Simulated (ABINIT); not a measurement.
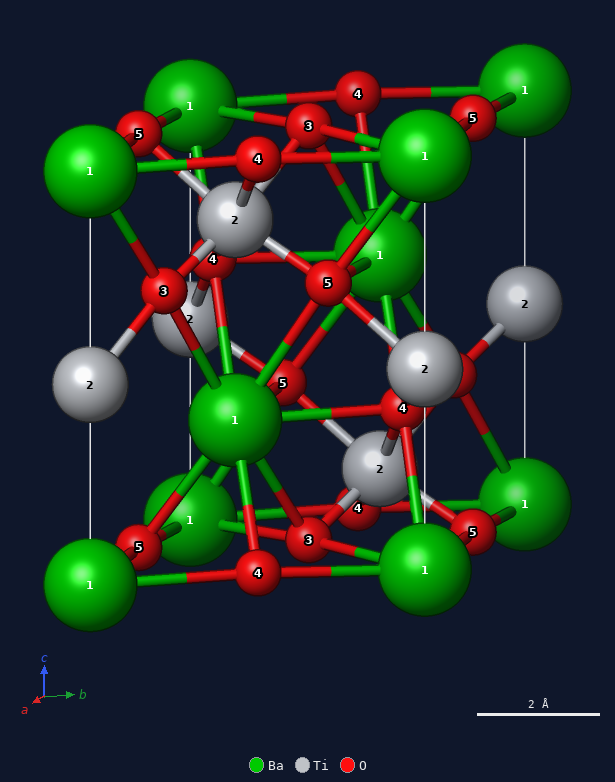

**Figure 1.** The structure (ball-and-stick view of the cell 3 times as large as that of the calculation, set on its symmetry axes, seen slightly off an axis; atoms are numbered from 1 in the order of the input).

## Run report: BaTiO3, band-structure run (part 1 of 3)

System: BaTiO3 (5 atoms in the cell).
Method: Kohn-Sham DFT of a periodic cell, PBEsol, JTH PAW PBE v2.0, no spin polarisation (ABINIT 10.8.3).

The structure derives from an entry of the Crystallography Open Database.

### Input file
```
# Datasets: ground state, then fixed potential
ndtset 2

# Pseudopotentials
pp_dirpath "./"
pseudos "Ba.GGA_PBE-JTH.xml, Ti.GGA_PBE-JTH.xml, O.GGA_PBE-JTH.xml"

# Structure
acell 3*1.0
rprim
     5.3429485438     3.0847527799     4.3811287513
    -5.3429485438     3.0847527799     4.3811287513
     0.0000000000    -6.1695055600     4.3811287513
ntypat 3
znucl 56 22 8
natom 5
typat 1 2 3 3 3
xcart
     0.0000000000     0.0000000000     0.0000000000
     0.0000000000    -0.0000000001     6.3679706400
     2.6239220299    -1.5149220903     4.5331539189
    -2.6239220299    -1.5149220903     4.5331539189
     0.0000000000     3.0298441804     4.5331539189

# Plane-wave basis
ecut 23.0
pawecutdg 45.0
pawxcdev 0

# Exchange and correlation
ixc -116133

# Bands and occupations
occopt 3
tsmear 0.00183747

# SCF cycle
nstep 100

# Output
iomode 3
prtwf 0
prteig 0
prtebands 0
enunit 1
prtden1 1

# Dataset 1
kptopt1 1
ngkpt1 7 7 7
nshiftk1 1
shiftk1 0.0 0.0 0.0
nband1 24
tolvrs1 1.0e-9

# Dataset 2: bands along G-L-B1
iscf2 -2
getden2 1
nband2 30
nbdbuf2 4
tolwfr2 1.0e-11
kptopt2 -2
ndivsm2 6
prteig2 1
prtvol2 -3
kptbounds2
     0.0000000000     0.0000000000     0.0000000000
     0.5000000000     0.0000000000     0.0000000000
     0.5000000000     0.4971712123    -0.4971712123
```

Hardware: 1 thread of Arm Neoverse V1, 24 GiB of memory available, shared host.

Launch command:
```bash
abinit run.abi > log 2>&1
```

### Output
```
.Version 10.8.3 of ABINIT
 DATASET    1 : space group R3 m (#160); Bravais hR (rhombohedral)
================================================================================
 Values of the parameters that define the memory need for DATASET  1.
     intxc =       0    ionmov =       0      iscf =      17    lmnmax =      18
     lnmax =       6     mgfft =      36  mpssoang =       3    mqgrid =    3001
     natom =       5  nloc_mem =       2    nspden =       1   nspinor =       1
    nsppol =       1      nsym =       6    n1xccc =       1    ntypat =       3
    occopt =       3   xclevel =       2
       mpw =        2304          nfft =       46656          nkpt =          44
 PAW method is used; the additional fine FFT grid is defined by:
   mgfftf=        48    nfftf =    110592
================================================================================
================================================================================

 DATASET    2 : space group R3 m (#160); Bravais hR (rhombohedral)
================================================================================
 Values of the parameters that define the memory need for DATASET  2.
     intxc =       0    ionmov =       0      iscf =      -2    lmnmax =      18
     lnmax =       6     mgfft =      36  mpssoang =       3    mqgrid =    3001
     natom =       5  nloc_mem =       2    nspden =       1   nspinor =       1
    nsppol =       1      nsym =       6    n1xccc =       1    ntypat =       3
    occopt =       3   xclevel =       2
       mpw =        2298          nfft =       46656          nkpt =          15
 PAW method is used; the additional fine FFT grid is defined by:
   mgfftf=        48    nfftf =    110592
================================================================================
================================================================================

--------------------------------------------------------------------------------
------------- Echo of variables that govern the present computation ------------
--------------------------------------------------------------------------------
 -outvars: echo values of preprocessed input variables --------
            acell      1.0000000000E+00  1.0000000000E+00  1.0000000000E+00 Bohr
              amu      1.37327000E+02  4.78800000E+01  1.59994000E+01
             ecut      2.30000000E+01 Hartree
           enunit           1
           getden1          0
           getden2          1
             iscf1         17
             iscf2         -2
              ixc     -116133
           jdtset        1    2
           kptopt1          1
           kptopt2         -2
         kptrlatt        7    0    0      0    7    0      0    0    7
          kptrlen1     5.29678894E+01
          kptrlen2     3.00000000E+01
            natom           5
            nband1         24
            nband2         30
           nbdbuf1          0
           nbdbuf2          4
           ndtset           2
           ndivsm1          0
           ndivsm2          6
            ngfft          36      36      36
          ngfftdg          48      48      48
             nkpt1         44
             nkpt2         15
            nstep         100
             nsym           6
           ntypat           3
           occopt           3
        pawecutdg      4.50000000E+01 Hartree
         pawxcdev           0
        prtebands           0
           prteig1          0
           prteig2          1
           prtvol1          0
           prtvol2         -3
            prtwf           0
            rprim      5.3429485438E+00  3.0847527799E+00  4.3811287513E+00
                      -5.3429485438E+00  3.0847527799E+00  4.3811287513E+00
                       0.0000000000E+00 -6.1695055600E+00  4.3811287513E+00
           shiftk1     0.00000000E+00  0.00000000E+00  0.00000000E+00
           shiftk2     5.00000000E-01  5.00000000E-01  5.00000000E-01
          spgroup         160
           tolvrs1     1.00000000E-09
           tolvrs2     0.00000000E+00
           tolwfr1     0.00000000E+00
           tolwfr2     1.00000000E-11
           tsmear      1.83747000E-03 Hartree
            typat      1  2  3  3  3
           useylm           1
           xangst      0.0000000000E+00  0.0000000000E+00  0.0000000000E+00
                      -2.5932716577E-17 -5.1277330085E-11  3.3697849401E+00
                       1.3885197405E+00 -8.0166224595E-01  2.3988417458E+00
                      -1.3885197405E+00 -8.0166224595E-01  2.3988417458E+00
                      -2.9764253078E-17  1.6033244918E+00  2.3988417458E+00
            xcart      0.0000000000E+00  0.0000000000E+00  0.0000000000E+00
                      -4.9005732032E-17 -9.6900110329E-11  6.3679706400E+00
                       2.6239220299E+00 -1.5149220903E+00  4.5331539189E+00
                      -2.6239220299E+00 -1.5149220903E+00  4.5331539189E+00
                      -5.6246286660E-17  3.0298441804E+00  4.5331539189E+00
             xred      0.0000000000E+00  0.0000000000E+00  0.0000000000E+00
                       4.8450000000E-01  4.8450000000E-01  4.8450000000E-01
                       5.0860000000E-01  1.7499999993E-02  5.0860000000E-01
                       1.7499999993E-02  5.0860000000E-01  5.0860000000E-01
                       5.0860000000E-01  5.0860000000E-01  1.7499999993E-02
            znucl       56.00000   22.00000    8.00000

================================================================================

 chkinp: Checking input parameters for consistency, jdtset=   1.

 chkinp: Checking input parameters for consistency, jdtset=   2.

================================================================================
== DATASET  1 ==================================================================

--- !DatasetInfo
iteration_state: {dtset: 1, }
dimensions: {natom: 5, nkpt: 44, mband: 24, nsppol: 1, nspinor: 1, nspden: 1, mpw: 2304, }
cutoff_energies: {ecut:  23.0, pawecutdg:  45.0, }
electrons: {nelect:   4.00000000E+01, charge:   0.00000000E+00, occopt:   3.00000000E+00, tsmear:   1.83747000E-03, }
meta: {optdriver: 0, ionmov: 0, optcell: 0, iscf: 17, paral_kgb: 0, }
...

 Real(R)+Recip(G) space primitive vectors, cartesian coordinates (Bohr,Bohr^-1):
 R(1)=  5.3429485  3.0847528  4.3811288  G(1)=  0.0935813  0.0540292  0.0760839
 R(2)= -5.3429485  3.0847528  4.3811288  G(2)= -0.0935813  0.0540292  0.0760839
 R(3)=  0.0000000 -6.1695056  4.3811288  G(3)=  0.0000000 -0.1080584  0.0760839
 Unit cell volume ucvol=  4.3325005E+02 bohr^3
 Angles (23,13,12)=  8.98370000E+01  8.98370000E+01  8.98370000E+01 degrees

 Coarse grid specifications (used for wave-functions):

 getcut: wavevector=  0.0000  0.0000  0.0000  ngfft=  36  36  36
         ecut(hartree)=     23.000   => boxcut(ratio)=   2.20375

 getcut : COMMENT -
  Note that boxcut > 2.2 ; recall that boxcut=Gcut(box)/Gcut(sphere) = 2
  is sufficient for exact treatment of convolution.
  Such a large boxcut is a waste : you could raise ecut
  e.g. ecut=   27.924957 Hartrees makes boxcut=2

 Fine grid specifications (used for densities):

 getcut: wavevector=  0.0000  0.0000  0.0000  ngfft=  48  48  48
         ecut(hartree)=     45.000   => boxcut(ratio)=   2.10067

--- Pseudopotential description ------------------------------------------------
- pspini: atom type   1  psp file is ./Ba.GGA_PBE-JTH.xml
 Pseudopotential format is: paw10
 basis_size (lnmax)=  6 (lmn_size= 18), orbitals=   0   0   1   1   2   2
 Spheres core radius: rc_sph= 2.31518568
 Shapefunction is SIN type: shapef(r)=[sin(pi*r/rshp)/(pi*r/rshp)]**2
 Radius for shape functions =  1.90897922
 Compensation charge density is not taken into account in XC energy/potential

- pspini: atom type   2  psp file is ./Ti.GGA_PBE-JTH.xml
 Pseudopotential format is: paw10
 basis_size (lnmax)=  6 (lmn_size= 18), orbitals=   0   0   1   1   2   2
 Spheres core radius: rc_sph= 2.30802695
 Shapefunction is BESSEL type: shapef(r,l)=aa(1,l)*jl(q(1,l)*r)+aa(2,l)*jl(q(2,l)*r)
 Radius for shape functions =  2.01037111
 Compensation charge density is not taken into account in XC energy/potential

- pspini: atom type   3  psp file is ./O.GGA_PBE-JTH.xml
 Pseudopotential format is: paw10
 basis_size (lnmax)=  4 (lmn_size=  8), orbitals=   0   0   1   1
 Spheres core radius: rc_sph= 1.41465230
 Shapefunction is SIN type: shapef(r)=[sin(pi*r/rshp)/(pi*r/rshp)]**2
 Radius for shape functions =  1.20231231
 Compensation charge density is not taken into account in XC energy/potential

   4.03830477E+03                                ecore*ucvol(ha*bohr**3)
--------------------------------------------------------------------------------

================================================================================

--- !BeginCycle
iteration_state: {dtset: 1, }
solver: {iscf: 17, nstep: 100, nline: 4, wfoptalg: 10, }
tolerances: {tolvrs: 1.00E-09, }
...

     iter   Etot(hartree)      deltaE(h)  residm     nres2
 ETOT  1  -131.43678897998    -1.314E+02 3.963E+00 3.526E+01
 ETOT  2  -133.07886922277    -1.642E+00 9.722E-02 6.795E+00
 ETOT  3  -133.07074593769     8.123E-03 1.301E-01 2.017E+00
 ETOT  4  -133.07492242017    -4.176E-03 3.431E-02 2.313E+00
 ETOT  5  -133.06932392610     5.598E-03 2.565E-02 9.171E-02
 ETOT  6  -133.06951729873    -1.934E-04 8.533E-03 9.317E-03
 ETOT  7  -133.06956454882    -4.725E-05 6.032E-03 3.375E-03
 ETOT  8  -133.06955927215     5.277E-06 4.153E-03 3.203E-04
 ETOT  9  -133.06955932653    -5.438E-08 1.022E-03 2.216E-05
 ETOT 10  -133.06955935364    -2.711E-08 8.015E-04 1.412E-06
 ETOT 11  -133.06955935592    -2.276E-09 1.855E-04 1.421E-07
 ETOT 12  -133.06955935600    -8.583E-11 7.612E-05 2.742E-08
 ETOT 13  -133.06955935596     4.525E-11 1.053E-04 1.659E-09
 ETOT 14  -133.06955935595     1.734E-12 2.999E-05 9.108E-11

 At SCF step   14       nres2   =  9.11E-11 < tolvrs=  1.00E-09 =>converged.

 Cartesian components of stress tensor (hartree/bohr^3)
  sigma(1 1)= -8.15086972E-06  sigma(3 2)=  3.27250442E-13
  sigma(2 2)= -8.15086885E-06  sigma(3 1)=  0.00000000E+00
  sigma(3 3)= -1.20896910E-06  sigma(2 1)=  0.00000000E+00

--- !ResultsGS
iteration_state: {dtset: 1, }
comment   : Summary of ground state results
lattice_vectors:
- [  5.3429485,   3.0847528,   4.3811288, ]
- [ -5.3429485,   3.0847528,   4.3811288, ]
- [  0.0000000,  -6.1695056,   4.3811288, ]
lattice_lengths: [   7.56684,    7.56684,    7.56684, ]
lattice_angles: [ 89.837,  89.837,  89.837, ] # degrees, (23, 13, 12)
lattice_volume:   4.3325005E+02
convergence: {deltae:  1.734E-12, res2:  9.108E-11, residm:  2.999E-05, diffor: null, }
etotal    :  -1.33069559E+02
entropy   :   0.00000000E+00
fermie    :   1.88677148E-01
cartesian_stress_tensor: # hartree/bohr^3
- [ -8.15086972E-06,   0.00000000E+00,   0.00000000E+00, ]
- [  0.00000000E+00,  -8.15086885E-06,   3.27250442E-13, ]
- [  0.00000000E+00,   3.27250442E-13,  -1.20896910E-06, ]
pressure_GPa:   1.7173E-01
xred      :
- [  0.0000E+00,   0.0000E+00,   0.0000E+00, Ba]
- [  4.8450E-01,   4.8450E-01,   4.8450E-01, Ti]
- [  5.0860E-01,   1.7500E-02,   5.0860E-01,  O]
- [  1.7500E-02,   5.0860E-01,   5.0860E-01,  O]
- [  5.0860E-01,   5.0860E-01,   1.7500E-02,  O]
cartesian_forces: # hartree/bohr
- [  1.11056800E-19,   1.79222018E-19,  -2.60857147E-03, ]
- [  7.70842073E-20,   2.80288421E-19,   2.92461766E-03, ]
- [  1.76682773E-03,  -1.02007847E-03,  -1.05348731E-04, ]
- [ -1.76682773E-03,  -1.02007847E-03,  -1.05348731E-04, ]
- [ -2.54302293E-21,   2.04015693E-03,  -1.05348731E-04, ]
force_length_stats: {min:   2.04287510E-03, max:   2.92461766E-03, mean:   2.33236289E-03, }
...

 Integrated electronic density in atomic spheres:
 ------------------------------------------------
 Atom  Sphere_radius  Integrated_density
    1        2.31519          6.52940620
    2        2.30803         10.40744647
    3        1.41465          4.54975394
    4        1.41465          4.54975394
    5        1.41465          4.54975394

================================================================================

 ----iterations are completed or convergence reached----
```
